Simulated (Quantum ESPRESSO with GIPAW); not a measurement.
# NMR shielding of Be₃N₂ under strain

Be₃N₂, trigonal, space group R3m (No. 160). Shieldings were computed by the GIPAW method with PBEsol in Quantum ESPRESSO, with the atoms relaxed in each cell. The cell was strained along its z axis alone, from −2.0 to 2.0 %. Lines are parabolas through the points.

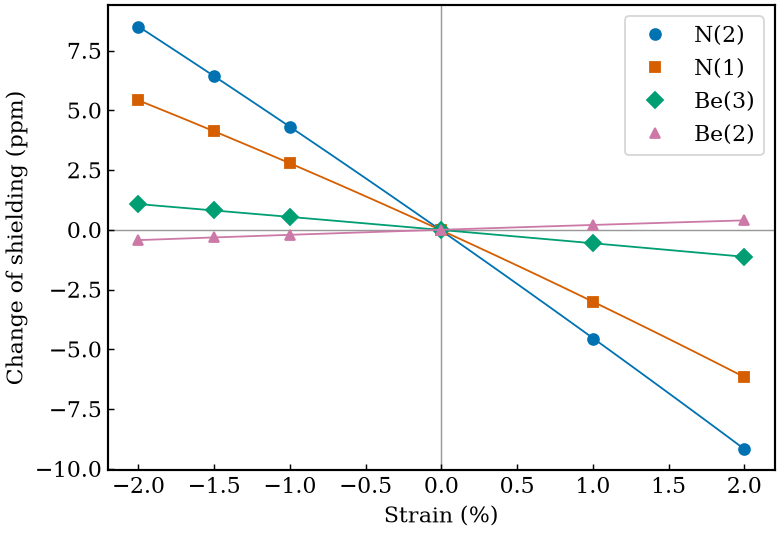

```
strain (%)  mean bond at N(2) (Å)  N(2) (ppm)  N(1) (ppm)  Be(3) (ppm)  Be(2) (ppm)
      −2.0                  1.646       157.9       210.6        84.47        89.94
      −1.5                  1.648       155.8       209.3        84.20        90.05
      −1.0                  1.651       153.7       207.9        83.93        90.16
       0.0                  1.657       149.4       205.2        83.39        90.37
       1.0                  1.662       144.8       202.1        82.82        90.58
       2.0                  1.668       140.2       199.0        82.27        90.77
```

N(2) moves most, by −4.4 ppm for 1 % of strain near zero. The shift changes the opposite way, as it counts down from a reference: δ = σ(reference) − σ. Be(2) moves the other way. Zero strain is the given cell, which needn't be this functional's own rest cell. The structure is taken as given: this run doesn't tell whether it is the form that the compound takes at room conditions.

Measured cost of this study's runs, whether or not they are used above (PBEsol, Be3N2, 5 atoms, k-mesh 9×9×9, cutoff 55 Ry), all on 4 MPI ranks of Arm Neoverse V1, shared host:

| program | run | runs | wall time |
| --- | --- | --- | --- |
| Quantum ESPRESSO's pw.x | SCF | 6 | 66 to 84 s each |
| Quantum ESPRESSO's gipaw.x | NMR shieldings | 6 | 6.2 to 6.8 min each |

Each time is that of one step. Some steps read the files of earlier runs, which need not all be listed here.

[This study's Quantum ESPRESSO runs used a patched development version (8.0dev).]
